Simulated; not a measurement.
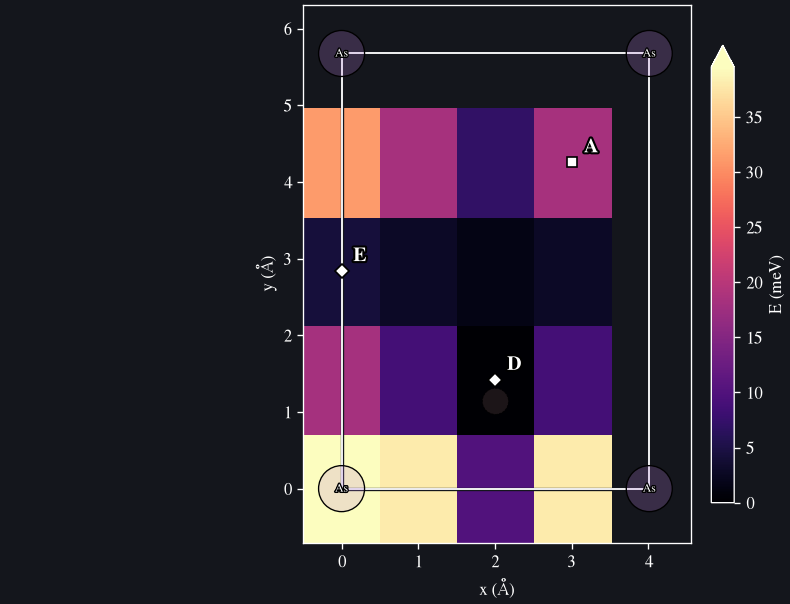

CO on a GaAs(110) slab cut from the F-43m phase, its upper half relaxed before the scan (6 atoms of substrate and one adsorbate in a 1 × 1 cell). 
- CO (O end down) is moved over the surface cell at a fixed height above a rigid substrate; the origin of the map has the adsorbate above As6; the height is held at 3.20 Å.
- Places are given modulo a cell vector. The map is drawn in real space over the plane of the surface.
- Grid: 4 × 4 points; 12 points were computed and 4 follow by symmetry.
- Energies are in meV, from the lowest grid point.
- With one adsorbate in each 1 × 1 cell, its nearest image is 4.0 Å away, so neighbouring adsorbates interact. At a fixed height the lowest place need not be the adsorption site.
- These are results of DFT PBE+D3(BJ), scalar-relativistic, plane waves, PAW, not measurements. Settings: cutoff 420 eV, k-mesh 7×5×1, gaussian smearing 0.05 eV, no spin polarisation.

In the figure: one coloured cell a grid point, labelled circles for the atoms of the top layer and small ones for the second layer, the outline of one cell of the plane, one colour for all values above the top of the scale, lettered points.

### Rank the lettered points by energy, lowest first.

D (0.0 meV), E (4.2 meV), A (18.3 meV).

PAW datasets: the set soft_1.

The run behind this (8 atoms in its input) needed 6.7 min of wall time on 2 threads of Arm Neoverse V2. Command: `dft run input.yaml --threads 2 --pin off --max-ram 6144MiB --backend cpu --events-out ev --progress --plain --runs-dir out`. The host was shared, and the program was a development build.
